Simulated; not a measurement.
# The crystal structure of BeP₂N₄

BeP₂N₄ (space group R3̄, No. 148), with a = 12.722 Å and c = 8.347 Å. Cell and atoms were relaxed with PBEsol.

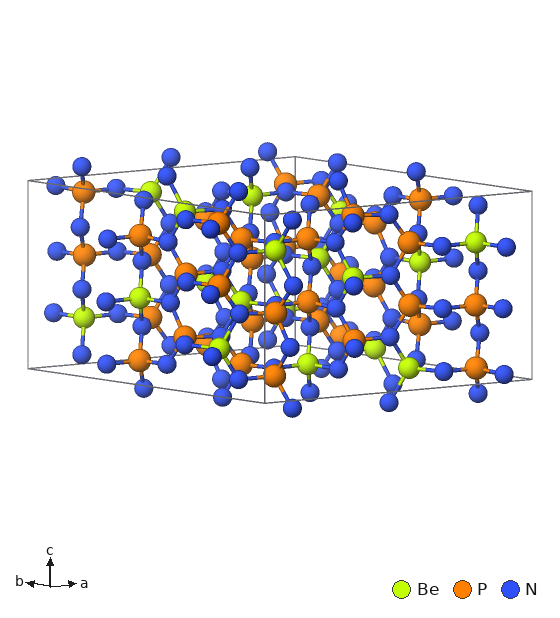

The frame is the conventional cell. Atoms beyond the cell are drawn where they complete the neighbours of those inside.

Each Be has four N neighbours, 1.72–1.74 Å away, at the corners of a tetrahedron. Around each P lie four N, at the corners of a tetrahedron, 1.63–1.65 Å away. No two BeN₄ tetrahedra have an atom in common. The PN₄ tetrahedra share corners with one another. Each N is bound to one Be and two P. The bonds link all atoms into one three-dimensional net.

With 18 formula units in a cell of 1169.9 Å³ the density is 3.24 g/cm³. The run says nothing on whether this crystal structure is the stable one.

Cost of the run (cell relaxation, PBEsol, BeP2N4, 42 atoms, k-mesh 4×4×4, cutoff 420 eV): 29 s of wall time on 4 threads of AMD EPYC 9R45 (Zen 5), shared host.
